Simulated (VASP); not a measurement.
# NbP: structure and properties in VASP, part 4 of 4

What structure does NbP take at this level, and what are its properties? The start is a computed cell from the Materials Project.

VASP 6.6.1; PBEsol; plane waves and PAW (Nb_sv, P).

So far. Step 12 (Volume scan with PBEsol, volume scale 1.04): The run ends at a pressure of -7.48 GPa, with forces up to 0.024 eV/Å.

**13. Volume scan with PBEsol, volume scale 1.06**

A prediction first. A parabola through the 6 pressures of evenly scaled cells so far, P = -0.06 -206.9 t +456 t² GPa with t = ln(V/V₁) and V₁ the volume at scale 1, gives -10.57 GPa at t = +0.0583.

Contents of INCAR:

```
SYSTEM = NbP
PREC = Accurate
ENCUT = 400
EDIFF = 1E-06
NELM = 100
ISMEAR = 0
SIGMA = 0.05
LREAL = .FALSE.
ALGO = Normal
GGA = PS
NBANDS = 24
LORBIT = 11
LWAVE = .FALSE.
LCHARG = .FALSE.
KPAR = 4
ISIF = 2
```

Contents of POSCAR:

```
NbP
1.0
   -1.6915863106      1.6915863106      5.7528015005
    1.6915863106     -1.6915863106      5.7528015005
    1.6915863106      1.6915863106     -5.7528015005
Nb P
2 2
Direct
    0.7501942229      0.7501942229      0.0000000000
    0.5001942229      0.0001942229      0.5000000000
    0.3324343471      0.3324343471      0.0000000000
    0.0824343571      0.5824343571      0.5000000000
```

Contents of KPOINTS:

```
Automatic mesh
0
Gamma
9 9 9
0 0 0
```

The projector-augmented-wave data sets are Nb_sv and P (PBE family, release 64).

Launch:

```bash
$ mpirun -np 4 vasp_std
```

The log of the run:

```text
[... set-up lines as in an earlier step ...]
 entering main loop
       N       E                     dE             d eps       ncg     rms          rms(c)
DAV:   1     0.285802536375E+03    0.28580E+03   -0.17029E+04  3624   0.123E+03
DAV:   2    -0.154504891560E+02   -0.30125E+03   -0.29465E+03  4416   0.455E+02
DAV:   3    -0.391089597219E+02   -0.23658E+02   -0.23372E+02  6808   0.931E+01
DAV:   4    -0.401695797129E+02   -0.10606E+01   -0.10581E+01  5096   0.178E+01
[...]
DAV:  11    -0.377068200173E+02    0.24985E-04   -0.12112E-04  5144   0.885E-02    0.224E-02
DAV:  12    -0.377068180675E+02    0.19499E-05   -0.94312E-06  5288   0.288E-02    0.372E-03
DAV:  13    -0.377068178067E+02    0.26079E-06   -0.33892E-07  3552   0.509E-03
   1 F= -.37706818E+02 E0= -.37706258E+02  d E =-.112037E-02
```

Wall time 31 s (4 MPI ranks of AMD EPYC 9R45, shared host); peak memory 1 GiB.

OUTCAR, selected parts (step 13):

```text
  Total       -4.5965253     -4.5965253     -3.9296434      0.0000000      0.0000000      0.0000000
  in kB     -111.8439593   -111.8439593    -95.6171990      0.0000000      0.0000000      0.0000000
  external PRESSURE =    -106.4350392 kB  Pullay stress =       0.0000000 kB

 POSITION                                       TOTAL-FORCE (eV/Angst)
 -----------------------------------------------------------------------------------
      0.00000      0.00000      8.63144         0.000000     -0.000000     -0.032291
      0.00000      1.69159      0.00223        -0.000000      0.000000     -0.032291
      0.00000      0.00000      3.82486        -0.000000      0.000000      0.032291
      1.69159      0.00000      0.94846         0.000000     -0.000000      0.032291
 -----------------------------------------------------------------------------------
    total drift:                               -0.000000     -0.000000     -0.000221

  FREE ENERGIE OF THE ION-ELECTRON SYSTEM (eV)
  ---------------------------------------------------
  free  energy   TOTEN  =       -37.7068178067 eV

  energy  without entropy=      -37.7056974331  energy(sigma->0) =      -37.70625762

[... 1 part as in an earlier step ...]

[... 2 further parts left out ...]
[key lines of the parts left out:]
E-fermi :  10.2046
```

The pressure falls from -7.48 to -10.64 GPa. The parabola predicted -10.57 GPa, +0.08 GPa off.

**14. Comparing the runs**

Times are for 4 MPI ranks of AMD EPYC 9R45, shared host. Results by setting:

```csv
no.,volume scale,energy above the lowest point (meV/atom),pressure (GPa),time,memory (GiB)
1,0.94,42.75,14.50,26 s,0.97
2,0.96,18.89,9.132,26 s,0.97
3,0.98,4.97,4.300,26 s,0.97
4,1,0,-0.05328,26 s,0.98
5,1.02,3.05,-3.965,26 s,0.98
6,1.04,13.35,-7.483,26 s,1
7,1.06,30.17,-10.64,31 s,1.0
```

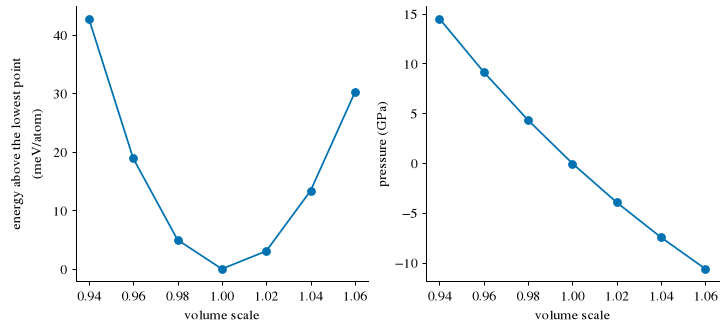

The series as plots.

**15. Fit for PBEsol**

This step: Birch-Murnaghan fit, PBEsol; plane waves and PAW (VASP 6.6.1).

Derived from the runs above.

This step gave:

| Property | Result |
| --- | --- |
| pressure derivative of the bulk modulus | 4.261 |
| r.m.s. error of the fit | 3.50e-6 eV/atom |
| minimum inside the sampled range | yes |
| bulk modulus | 205.4 GPa |
| equilibrium volume of the fit | 15.56 Å³/atom |

The energy above the fitted minimum by volume:

```csv
volume (Å³/atom),energy above the fitted minimum (eV/atom)
14.598,0.0428
14.909,0.0189
15.219,0.00502
15.530,4.9e-5
15.840,0.00310
16.151,0.0134
16.461,0.0302
```

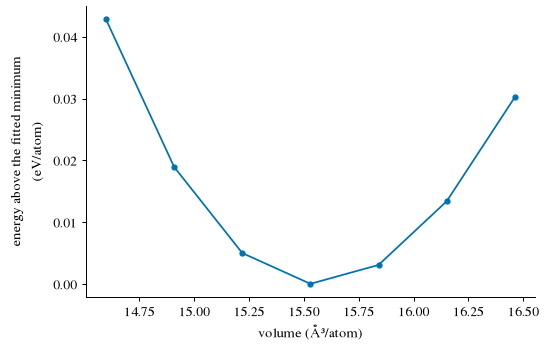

Energy above the fitted minimum against volume.

The fitted volume lies +0.21 % from the relaxed one. At a finite cutoff and mesh the minimum of the energy and the zero of the stress don't quite coincide, and the relaxation stops at a threshold. The atoms bear forces along the scan, since they were held; freeing them would lower the modulus.

**16. Electric field gradients (PBEsol)**

This step: PBEsol; plane waves and PAW (Nb_sv, P) (VASP 6.6.1).

Field gradients probe how far the charge around each nucleus departs from cubic symmetry; LASPH keeps the non-spherical terms inside the spheres.

INCAR, as its differences from that of step 13:

```diff
@@ -3,3 +3,3 @@
 ENCUT = 400
-EDIFF = 1E-06
+EDIFF = 1E-07
 NELM = 100
@@ -15,2 +15,3 @@
 KPAR = 4
-ISIF = 2
+LEFG = .TRUE.
+LASPH = .TRUE.
```

Contents of POSCAR:

```
NbP
1.0
   -1.6590477026      1.6590477026      5.6421431488
    1.6590477026     -1.6590477026      5.6421431488
    1.6590477026      1.6590477026     -5.6421431488
Nb P
2 2
Direct
    0.7501942229      0.7501942229      0.0000000000
    0.5001942229      0.0001942229      0.5000000000
    0.3324343471      0.3324343471      0.0000000000
    0.0824343571      0.5824343571      0.5000000000
```

KPOINTS is that of step 13.

Launch:

```bash
$ mpirun -np 4 vasp_std
```

The log of the run:

```text
[... set-up lines as in an earlier step ...]
 entering main loop
       N       E                     dE             d eps       ncg     rms          rms(c)
[... 1 cycle as in an earlier step ...]
DAV:   2    -0.147335169717E+02   -0.30291E+03   -0.29623E+03  4312   0.460E+02
DAV:   3    -0.390083021536E+02   -0.24275E+02   -0.24004E+02  6824   0.951E+01
DAV:   4    -0.400856295787E+02   -0.10773E+01   -0.10742E+01  5104   0.179E+01
DAV:   5    -0.401435698758E+02   -0.57940E-01   -0.57926E-01  6248   0.434E+00    0.139E+01
DAV:   6    -0.378463135779E+02    0.22973E+01   -0.99658E+00  5400   0.203E+01    0.504E+00
DAV:   7    -0.378386515252E+02    0.76621E-02   -0.62349E-01  5984   0.412E+00    0.302E+00
DAV:   8    -0.378272936786E+02    0.11358E-01   -0.62103E-02  5024   0.164E+00    0.430E-01
DAV:   9    -0.378274274989E+02   -0.13382E-03   -0.90972E-03  6392   0.569E-01    0.296E-01
DAV:  10    -0.378275837888E+02   -0.15629E-03   -0.14605E-03  4680   0.378E-01    0.596E-02
DAV:  11    -0.378275548427E+02    0.28946E-04   -0.12488E-04  5160   0.810E-02    0.216E-02
DAV:  12    -0.378275530703E+02    0.17724E-05   -0.84526E-06  5272   0.282E-02    0.452E-03
DAV:  13    -0.378275527993E+02    0.27098E-06   -0.45296E-07  4376   0.489E-03    0.264E-03
DAV:  14    -0.378275526298E+02    0.16954E-06   -0.10029E-07  3496   0.362E-03    0.352E-04
DAV:  15    -0.378275526067E+02    0.23063E-07   -0.28669E-08  3560   0.168E-03
ion   1
     0.0000000     0.0000000    -0.0000000    -0.6115359     0.0000000    -0.7756000
     0.0000526     0.0000000    -0.0000000    -0.6115359     0.0000000    -0.7756000
     0.0000725     0.0000000    -0.0000000    -0.6115359     0.0000000    -0.7756000
     0.0000998     0.0000000    -0.0000000    -0.6115359     0.0000000    -0.7755999
     0.0001375     0.0000000    -0.0000000    -0.6115358     0.0000000    -0.7755999

     0.0000000     0.0000000    -0.0000000    -7.2770190     0.0000000    12.2726262
     0.0000526     0.0000000    -0.0000000    -7.2754227     0.0000000    12.2724758
     0.0000725     0.0000000    -0.0000000    -7.2745204     0.0000000    12.2724254
     0.0000998     0.0000000    -0.0000000    -7.2730525     0.0000000    12.2723640
     0.0001375     0.0000000    -0.0000000    -7.2706743     0.0000000    12.2722983

ion   2
     0.0000000     0.0000000     0.0000000    -0.6115359     0.0000000     0.7756000
     0.0000526     0.0000000     0.0000000    -0.6115359     0.0000000     0.7756000
     0.0000725     0.0000000     0.0000000    -0.6115359     0.0000000     0.7756000
     0.0000998     0.0000000     0.0000000    -0.6115359     0.0000000     0.7755999
     0.0001375     0.0000000     0.0000000    -0.6115358     0.0000000     0.7755999

     0.0000000     0.0000000     0.0000000    -7.2770190     0.0000000   -12.2726262
     0.0000526     0.0000000     0.0000000    -7.2754227     0.0000000   -12.2724758
     0.0000725     0.0000000     0.0000000    -7.2745204     0.0000000   -12.2724254
     0.0000998     0.0000000     0.0000000    -7.2730525     0.0000000   -12.2723640
     0.0001375     0.0000000     0.0000000    -7.2706743     0.0000000   -12.2722983

ion   3
     0.0000000     0.0000000    -0.0000000    -0.9695887    -0.0000000     0.7299848
     0.0000365     0.0000000    -0.0000000    -0.9695887    -0.0000000     0.7299848
     0.0000503     0.0000000    -0.0000000    -0.9695887    -0.0000000     0.7299848
     0.0000692     0.0000000    -0.0000000    -0.9695887    -0.0000000     0.7299848
     0.0000953     0.0000000    -0.0000000    -0.9695887    -0.0000000     0.7299848

     0.0000000     0.0000000    -0.0000000   -11.2524858    -0.0000000     3.7776882
     0.0000365     0.0000000    -0.0000000   -11.2524611    -0.0000000     3.7776812
     0.0000503     0.0000000    -0.0000000   -11.2524459    -0.0000000     3.7776769
     0.0000692     0.0000000    -0.0000000   -11.2524206    -0.0000000     3.7776698
     0.0000953     0.0000000    -0.0000000   -11.2523789    -0.0000000     3.7776580

ion   4
     0.0000000     0.0000000    -0.0000000    -0.9695887    -0.0000000    -0.7299848
     0.0000365     0.0000000    -0.0000000    -0.9695887    -0.0000000    -0.7299848
     0.0000503     0.0000000    -0.0000000    -0.9695887    -0.0000000    -0.7299848
     0.0000692     0.0000000    -0.0000000    -0.9695887    -0.0000000    -0.7299848
     0.0000953     0.0000000    -0.0000000    -0.9695887    -0.0000000    -0.7299848

     0.0000000     0.0000000    -0.0000000   -11.2524858    -0.0000000    -3.7776882
     0.0000365     0.0000000    -0.0000000   -11.2524611    -0.0000000    -3.7776812
     0.0000503     0.0000000    -0.0000000   -11.2524459    -0.0000000    -3.7776769
     0.0000692     0.0000000    -0.0000000   -11.2524206    -0.0000000    -3.7776698
     0.0000953     0.0000000    -0.0000000   -11.2523789    -0.0000000    -3.7776580

   1 F= -.37827553E+02 E0= -.37827036E+02  d E =-.103372E-02
```

Elapsed: 30 s, on 4 MPI ranks; peak memory 0.98 GiB; 1.9 min of CPU time.

From OUTCAR (step 16):

```text
   NELECT =      36.0000    total number of electrons

 E-fermi :  10.9783

 k-point     1 :       0.0000    0.0000    0.0000
  band No.  band energies     occupation
    ...
     14       8.6642      2.00000
     15       8.7032      2.00000
     16       9.1785      2.00000
     17       9.5774      2.00000
     18       9.5774      2.00000
     19      11.7712      0.00000
     20      12.6095      0.00000
     21      13.7495      0.00000
     22      14.2182      0.00000
     23      14.2182      0.00000
    ...

  Total       -0.0150265     -0.0150265     -0.0222206      0.0000000      0.0000000      0.0000000
  in kB       -0.3875672     -0.3875672     -0.5731187      0.0000000      0.0000000      0.0000000
  external PRESSURE =      -0.4494177 kB  Pullay stress =       0.0000000 kB

 POSITION                                       TOTAL-FORCE (eV/Angst)
 -----------------------------------------------------------------------------------
      0.00000      0.00000      8.46541         0.000000     -0.000000     -0.004788
      0.00000      1.65905      0.00219        -0.000000      0.000000     -0.004788
      0.00000      0.00000      3.75128        -0.000000      0.000000      0.004788
      1.65905     -0.00000      0.93021         0.000000     -0.000000      0.004788
 -----------------------------------------------------------------------------------
    total drift:                                0.000000      0.000000     -0.000136

  FREE ENERGIE OF THE ION-ELECTRON SYSTEM (eV)
  ---------------------------------------------------
  free  energy   TOTEN  =       -37.8275526067 eV

  energy  without entropy=      -37.8265188911  energy(sigma->0) =      -37.82703575

 Electric field gradients after diagonalization (V/A^2)
 (convention: |V_zz| > |V_xx| > |V_yy|)
----------------------------------------------------------------------
 ion       V_xx      V_yy      V_zz     asymmetry (V_yy - V_xx)/ V_zz
----------------------------------------------------------------------
   1       9.544     8.972   -18.516       0.031
   2       9.544     8.972   -18.516       0.031
   3     -10.913    -3.142    14.054       0.553
   4     -10.913    -3.142    14.054       0.553
----------------------------------------------------------------------

[... 10 parts as in an earlier step ...]

[... 7 further parts left out ...]
```

Numbers from this step:

* SCF cycles: 15
* free energy (TOTEN): -37.83 eV
* energy at zero smearing: -37.83 eV
* Fermi energy: 10.98 eV
* pressure: -0.04494 GPa

Electric field gradients, by row:

```csv
atom,Vxx (V/Å²),Vyy (V/Å²),Vzz (V/Å²),asymmetry
Nb1,9.544,8.972,-18.52,0.031
Nb2,9.544,8.972,-18.52,0.031
P3,-10.91,-3.142,14.05,0.553
P4,-10.91,-3.142,14.05,0.553
```

The largest gradient, -18.52 V/Å², sits on Nb1 and like sites; times the quadrupole moment of a nucleus that has one, it gives the coupling that NMR and NQR see.

**17. What came out**

| Item | Value |
| --- | --- |
| relaxed volume | 15.53 Å³/atom |
| relaxed conventional cell a, b, c | 3.318, 3.318, 11.284 Å |
| space group after relaxing, within 0.02 Å | I4_1md (No. 109) |
| band gap | none; bands overlap by 0.08 eV |
| DOS at the Fermi level | 0.0518 states/eV/cell |
| bulk modulus from the fit | 205 GPa |
| volume from the fit | 15.6 Å³/atom |
| largest field gradient Vzz | -18.52 V/Å² on Nb1 |

In words: With PBEsol, NbP relaxes to 15.53 Å³/atom in space group I4_1md (held by the symmetry of the run), has bands that overlap by only 0.08 eV (a semimetal, or a small gap that this level closes) and has a bulk modulus of 205 GPa at fixed shape and positions, an upper bound. Bands along the symmetry lines (PBEsol): Of the bands kept, 2 cross the Fermi level on this path. Semilocal functionals usually underestimate gaps. Spin-orbit coupling is left out; it would split some degenerate bands. No search among competing phases was made, and a listed structure need not be the one stable at ambient conditions. All values are for a static lattice at zero temperature.

[Lines on the potential files, build, host, timing and source positions are cut from VASP's logs without a mark.]

[Logs are printed without paths, hosts, clocks, repeated set-up lines and the standing remarks that a program may print on its own settings, such as how far it seeks lower states.]

[Hosts, paths, dates, database ids (printed as entryN), source tags and the programs' standing remarks are cut or masked in the printed files.]

[A measured line is paired with the nearest computed mode of its activity, which favours agreement.]

[In band tables of VASP the shares of atoms and orbitals are scaled to a sum of 1 inside the atoms' spheres.]
